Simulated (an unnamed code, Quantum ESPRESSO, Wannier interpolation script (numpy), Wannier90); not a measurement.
## Fe: anisotropy of the anomalous Hall effect

Aim: see how the Hall vector of Fe follows the direction of the moments.

Method: PBEsol, plane waves, spinors with spin–orbit coupling; Wannier interpolation on the unnamed code's states.

**What experiment says.** Anomalous Hall conductivity: 1032 S/cm (counted along the magnetisation); bulk iron, as quoted in X. Wang, D. Vanderbilt, J. R. Yates and I. Souza, arXiv:0708.0858 (2007), Table II.

Report form: the programs' logs are mostly left out.

The database entry behind the starting cell differs from later determinations by our own check (an axis about 0.7 % long against later determinations), so it need not match the best structure at ambient conditions.

## (1) Starting point

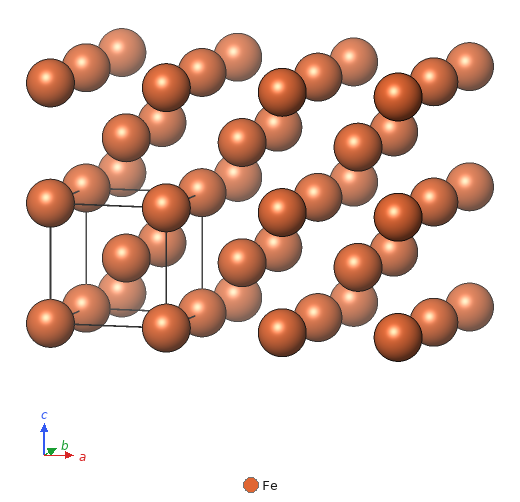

The starting structure, seen slightly off an axis (iron orange). 3×2×2 cells are drawn. This picture shows the conventional cell, with its axes. Some periodic images of atoms are drawn too.

The cell is taken from the Crystallography Open Database. 

## (2) Self-consistent run, the unnamed code

Without spin–orbit coupling the anomalous Hall conductivity of a collinear magnet vanishes, so the run uses two-component states. It also sets the energy scale for the windows of the Wannier step. With the coupling on, the direction of the moments lowers the symmetry and decides which components may be finite. A path through the zone is solved too, as a test for the model.

Starting order: parallel moments, majority spin along (0.00, 0.00, 1.00).

input.yaml

```yaml
crystal:
  lattice:
    - [-1.443, 1.443, 1.443]
    - [1.443, -1.443, 1.443]
    - [1.443, 1.443, -1.443]
  atoms:
    - { symbol: Fe, position: [0.0, 0.0, 0.0], spin: 2.8, spin_axis: [0.0, 0.0, 1.0] }
kpoints:
  mp_grid: { grid: [10, 10, 10] }
  band_path:
    path:
      - [0.0, 0.0, 0.0]
      - [0.5, -0.5, 0.5]
      - [0.0, 0.0, 0.5]
      - [0.0, 0.0, 0.0]
      - [0.25, 0.25, 0.25]
      - [0.5, -0.5, 0.5]
    npoints: 15
scf:
  occupations: { method: fermi_dirac, width: 0.05 }
  n_extra_bands: 12
  max_iter: 120
hamiltonian:
  xc: pbesol
  pseudopotentials: { kind: nc_fr }
magnetization:
  noncollinear: true
  spin_orbit: true
basis:
  ecutwfc: 980.0
output:
  write_bands: true
  eigenvalues: true
checkpoint:
  write: ck
```

Started as:

```sh
> dft run input.yaml --threads 2 --pin off --max-ram 6144MiB --backend cpu --events-out ev --progress --plain --runs-dir out
```

Elapsed: 19 s, on 2 threads of Arm Neoverse V2, shared host; peak memory 0.4 GiB; 38 s of CPU time.

Numbers from this step:

```
Fermi energy  : 17.11 eV
magnetization : 2.261 μB
```

The run ends ferromagnetic, in the typed pattern.

The cutoff lies under the one recommended for these potentials, to save time; total energies need not be converged at it.

## (3) Wannier functions

The dense sums are done on a tight-binding model made from this coarse mesh. The frozen window covers the Fermi energy, where the model has to be best; the outer window reaches high to give the trial orbitals states to project on.

Trial orbitals: Fe 4s, Fe 4p and Fe 3d (18 spinor functions). The windows are counted from the Fermi energy of the run before: outer to 47.4 eV above it, frozen to 3.0 eV.

input.yaml, the sections that differ from step 2:

```yaml
kpoints:
  mp_grid: { grid: [10, 10, 10] }
checkpoint:
  read: ck
  post_process_only: true
output:
  wannier:
    kmesh: [7, 7, 7]
    projections:
      - { species: Fe, l: s, shell: 4 }
      - { species: Fe, l: p, shell: 4 }
      - { species: Fe, l: d, shell: 3 }
    seedname: w
    disentanglement: { window: [8.8, 64.52], frozen_window: [8.8, 20.11] }
# crystal, scf, hamiltonian, magnetization, basis: as in step 2
```

Wall time 36 s (2 threads); peak memory 1.1 GiB; 68 s of CPU time.

The run warns that some states missed the solver's threshold; the test on the path below shows whether that reached the model.

The run wrote the overlaps, projections and energies for the next step.

## (4) Interpolation on dense meshes

The Berry curvature peaks sharply where spin–orbit coupling splits states near the Fermi energy, so the sum is repeated on finer meshes, and a temperature smooths the occupation step.

A script picks the subspace from the projections, lowers the spread by a short descent, and takes spin and orbital operators from the orthonormalised projections. Pairs of states closer than 0.02 eV are damped in the spin and orbital sums (the key broadening serves the optics alone). Meshes are rounded to multiples of the Wannier mesh, and the results are averaged over the point group, which imposes its zeros and equalities. The tops of the windows are set anew from the energies on the Wannier mesh. The key l_leaves_out drops the listed p shells from the orbital operator. Vectors are given as (σ_yz, σ_zx, σ_xy). The axis is that of the majority spin, which the programs print as a positive magnetization (up less down electrons); the magnetic moment of electrons points against their spin, so papers that count along it give the other sign.

berry.in

```
seed = w
model = projections
fermi_energy = 17.10912
temperature = 300
threads = 2
electrons = 8
moments = -0.000 -0.000 2.240
meshes = 35 35 35  70 70 70  105 105 105
reduce_mesh = true
outer_window = 8.8 61.87
frozen_window = 8.8 20.11
subspace_iterations = 15
spread_steps = 150
start = atomic
l_leaves_out = 2  # p shells of the metals
broadening = 0.1
plane = -0.5 -0.5 -0.0  1 0 0  0 1 0
plane_points = 61
node_window = 0.2
node_mesh = 14
tight_binding_limit = true
bands_file = bands.tsv
path = 0 0 0  0.5 -0.5 0.5  -0 0 0.5  0 0 0  0.25 0.25 0.25  0.5 -0.5 0.5
check_window = 1.5
```

Started as:

```sh
> python berry.py berry.in
```

It took 60 s on 2 threads; peak memory 0.64 GiB.

The model follows the run's bands within 1.5 eV of the Fermi energy to 7.0 meV r.m.s. and 26 meV at worst, inside the 50 and 400 meV that were set as limits.

On the meshes from coarse to fine the Hall conductivity along the spin axis at 300 K reads -732, -666 and -756 S/cm. The last step changes it by about 12 %, so the sum is not converged.

On the meshes from coarse to fine the spin Hall component z:xy at 300 K reads 74, 66 and 85 (hbar/e) S/cm. The last step changes it by about 22 %, so the sum is not converged.

T = 300 K, mesh [105, 105, 105]. The anomalous Hall conductivity, xy by shift of the Fermi energy, zero at the neutral filling:

```csv
shift of the Fermi energy (eV),"anomalous Hall conductivity, xy (S/cm)"
-1.4,451
-1.2,-441
-1.0,-1634
-0.8,398
-0.6,316
-0.4,-277
-0.2,-582
0.0,-755
0.2,-5264
0.4,-493
0.6,-394
0.8,-372
1.0,-352
1.2,-394
1.4,-419
```

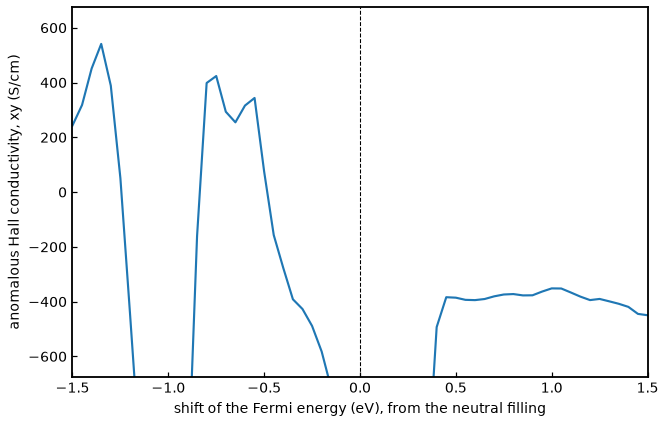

Anomalous Hall conductivity, xy, plotted against shift of the Fermi energy.

T = 300 K, mesh [105, 105, 105]. Spin Hall conductivity, z:xy against shift of the Fermi energy, zero at the neutral filling:

```csv
shift of the Fermi energy (eV),"spin Hall conductivity, z:xy ((hbar/e) S/cm)"
-1.4,-186
-1.2,-289
-1.0,249
-0.8,242
-0.6,-21.0
-0.4,62.1
-0.2,133
0.0,85.3
0.2,26.7
0.4,-84.1
0.6,-94.8
0.8,-82.9
1.0,-54.6
1.2,-30.2
1.4,6.90
```

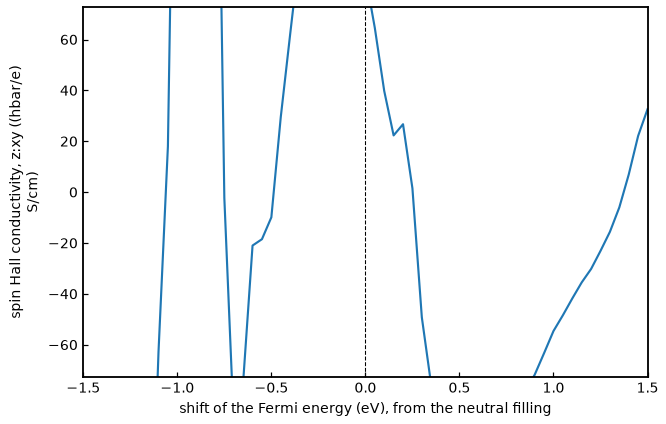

Spin Hall conductivity, z:xy against shift of the Fermi energy.

## (5) The state with spin–orbit coupling, the unnamed code

The moments are set along another axis, and the chain is run anew.

Starting order: parallel moments, majority spin along (0.58, 0.58, 0.58).

input.yaml, the sections that differ from step 3:

```yaml
crystal:
  lattice:
    - [-1.443, 1.443, 1.443]
    - [1.443, -1.443, 1.443]
    - [1.443, 1.443, -1.443]
  atoms:
    - { symbol: Fe, position: [0.0, 0.0, 0.0], spin: 2.8, spin_axis: [0.57735027, 0.57735027, 0.57735027] }
kpoints:
  mp_grid: { grid: [10, 10, 10] }
  band_path:
    path:
      - [0.0, 0.0, 0.0]
      - [0.5, -0.5, 0.5]
      - [0.0, 0.0, 0.5]
      - [0.0, 0.0, 0.0]
      - [0.25, 0.25, 0.25]
      - [0.5, -0.5, 0.5]
    npoints: 15
output:
  write_bands: true
  eigenvalues: true
checkpoint:
  write: ck
# scf, hamiltonian, magnetization, basis: as in step 3
```

Started as:

```sh
> dft run input.yaml --threads 2 --pin off --max-ram 6144MiB --backend cpu --events-out ev --progress --plain --runs-dir out
```

Elapsed: 21 s, on 2 threads; peak memory 0.42 GiB.

Numbers from this step:

```
Fermi energy  : 17.11 eV
magnetization : 2.261 μB
```

The run ends ferromagnetic, in the typed pattern.

## (6) Wannier functions

The Wannier step is made anew for this run.

Trial orbitals: Fe 4s, Fe 4p and Fe 3d (18 spinor functions). The windows are counted from the Fermi energy of the run before: outer to 47.4 eV above it, frozen to 3.0 eV.

input.yaml, the sections that differ from step 5:

```yaml
kpoints:
  mp_grid: { grid: [10, 10, 10] }
checkpoint:
  read: ck
  post_process_only: true
output:
  wannier:
    kmesh: [7, 7, 7]
    projections:
      - { species: Fe, l: s, shell: 4 }
      - { species: Fe, l: p, shell: 4 }
      - { species: Fe, l: d, shell: 3 }
    seedname: w
    disentanglement:
      window: [8.8, 64.52]
      frozen_window: [8.8, 20.11]
      conv_tol: 1.0e-07
      mix: 1.0
    minimise: true
    conv_tol: 1.0e-05
    max_iter: 1500
    write_tb: true
    ahc: { kmesh: [21, 21, 21], sigma_tolerance_s_per_cm: 50.0 }
# crystal, scf, hamiltonian, magnetization, basis: as in step 5
```

The job ended after 62 s (2 threads; peak memory 1.1 GiB; 2 min of CPU time).

Numbers from this step:

```
gauge-invariant spread                         : 10.45 Å²
total spread                                   : 12.91 Å²
line searches of the spread                    : 35
subspace iterations                            : 43
mean miss of frozen states between mesh points : 0.004477 eV
```

The run warns that some states missed the solver's threshold; the test on the path below shows whether that reached the model.

## (7) Interpolation on dense meshes

The script again builds its own model from the overlaps and sums it.

Edit berry.in of step 4 so:

```diff
@@ -6,3 +6,3 @@
 electrons = 8
-moments = -0.000 -0.000 2.240
+moments = 1.293 1.293 1.293
 meshes = 35 35 35  70 70 70  105 105 105
@@ -14,3 +14,2 @@
 start = atomic
-l_leaves_out = 2  # p shells of the metals
 broadening = 0.1
```

Started as:

```sh
> python berry.py berry.in
```

The job ended after 67 s (2 threads; peak memory 0.63 GiB; 2 min of CPU time).

The model follows the run's bands within 1.5 eV of the Fermi energy to 7.1 meV r.m.s. and 26 meV at worst, inside the 50 and 400 meV that were set as limits.

On the meshes from coarse to fine the Hall conductivity along the spin axis at 300 K reads -730, -819 and -843 S/cm. The last step changes it by about 3 %.

T = 300 K, mesh [105, 105, 105]. Anomalous Hall conductivity, yz = zx = xy against shift of the Fermi energy, zero at the neutral filling:

```csv
shift of the Fermi energy (eV),"anomalous Hall conductivity, yz = zx = xy (S/cm)"
-1.4,299
-1.2,-140
-1.0,-158
-0.8,127
-0.6,186
-0.4,-164
-0.2,-336
0.0,-487
0.2,-436
0.4,-262
0.6,-246
0.8,-225
1.0,-208
1.2,-212
1.4,-252
```

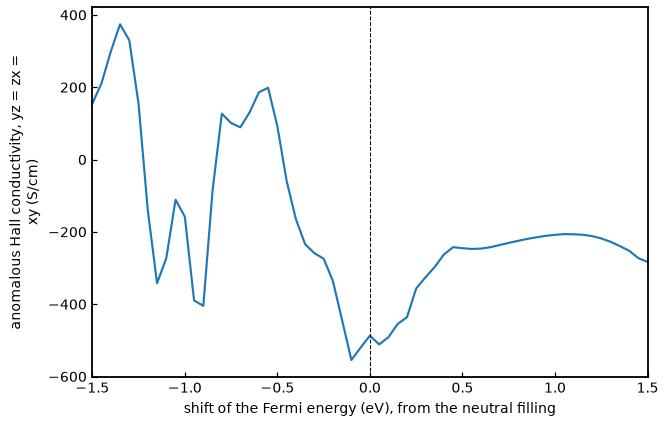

Anomalous Hall conductivity, yz = zx = xy against shift of the Fermi energy.

## (8) The runs together

```csv
run,Hall conductivity along the spin axis (S/cm),"miss along the path near the Fermi energy, r.m.s. (eV)",Hall vector (S/cm),core-minutes
"spin along (0.00, 0.00, 1.00)",-756,0.00700,"(0, 0, -756)",3.9
"spin along (0.58, 0.58, 0.58)",-843,0.00707,"(-487, -487, -487)",5.0
```

## (9) Results

| Quantity | Value |
| --- | --- |
| Hall conductivity along the spin axis, spin along (0.00, 0.00, 1.00) | -756 S/cm, in doubt |
| Hall conductivity along the spin axis, spin along (0.58, 0.58, 0.58) | -843 S/cm |

The part along the spin axis is -756 and -843 S/cm for the axes in turn; the spread, 87, is no larger than the last mesh step of the sums (90), so no anisotropy is resolved. In doubt for spin along (0.00, 0.00, 1.00): the Hall value (not converged in the mesh) and the spin Hall value (not converged in the mesh; on the coarsest mesh the averaging over the point group removed a part that isn't small against it). The key l_leaves_out is set in some of the runs alone, so the orbital Hall values in their logs rest on different operators. Some of the Wannier steps also ran the program's own minimisation, which adds to their cost and isn't used in the sums. The free energies of the axes agree within 0.05 meV a cell, too close to name an easy axis. Only the intrinsic part is computed; wherever there are carriers, scattering adds side-jump and skew parts of either sign. The typed magnetic state was kept.

Computed beside measured (counted along the magnetisation):

```csv
run,computed (S/cm),measured,ratio
"spin along (0.00, 0.00, 1.00)",756,1032,0.73
"spin along (0.58, 0.58, 0.58)",843,1032,0.82
```

Verdict: The last run gives 0.82 of the measured value, fair agreement. The cited paper computes 753 S/cm itself, close to the value here, so the miss is not peculiar to this run. The direction of the moments in the measurement isn't matched here. Measured values hold side-jump and skew-scattering parts, disorder and temperature, and differ between samples; the intrinsic part is sensitive to where the functional puts states near the Fermi energy.

[Logs and program files are shortened in this print: banners, set-up blocks, solver, clock and traceback lines can be left out without a mark of their own.]

[Logs are printed without paths, hosts, clocks, repeated set-up lines and the standing remarks that a program may print on its own settings, such as how far it seeks lower states.]

[Hosts, paths, dates, database ids (printed as entryN), source tags and the programs' standing remarks are cut or masked in the printed files.]

[Where a cell is said to come from a database of computed structures, the database is the Materials Project.]

[Lattice constants of own cells that a recipe calls measured were typed without a cited source.]

[This study's Quantum ESPRESSO runs used version 7.5.]
